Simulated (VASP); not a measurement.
# Electron bands of WSi₂, by element

WSi₂ (space group I4/mmm, No. 139), a = 3.214 Å and c = 7.830 Å. Computed with PBEsol in VASP (9 × 9 × 9 k-points). The size of the dots shows how much of each state lies on each element, as shares of the weight projected on atoms.

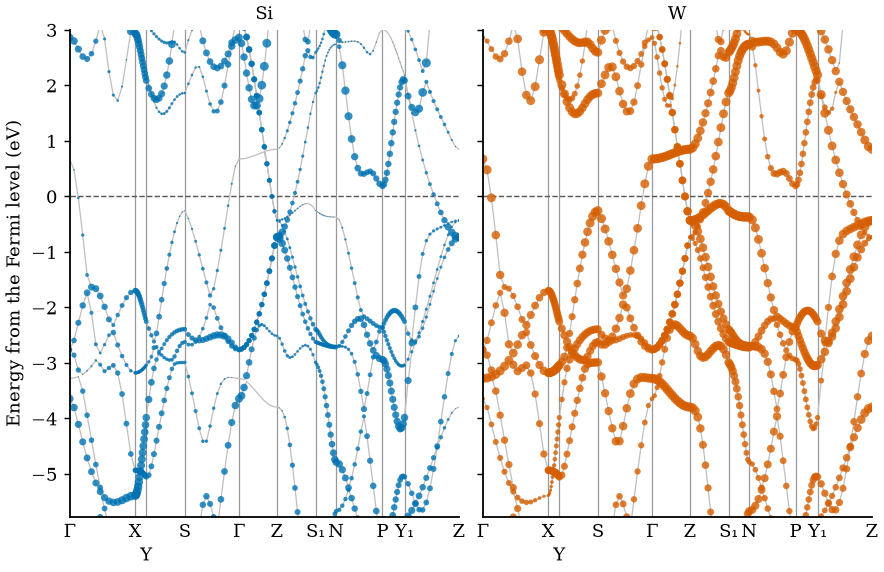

Within 0.3 eV of the Fermi level the states on these lines have 84 % of their weight on W and 16 % on Si. No spin–orbit coupling is included, which for W changes the bands noticeably.

Measured cost: 20 s on 4 MPI ranks of AMD EPYC 7R43 (Zen 3), shared host (VASP, SCF and bands, PBEsol, Si2W, 3 atoms, k-mesh 9×9×9, cutoff 400 eV).
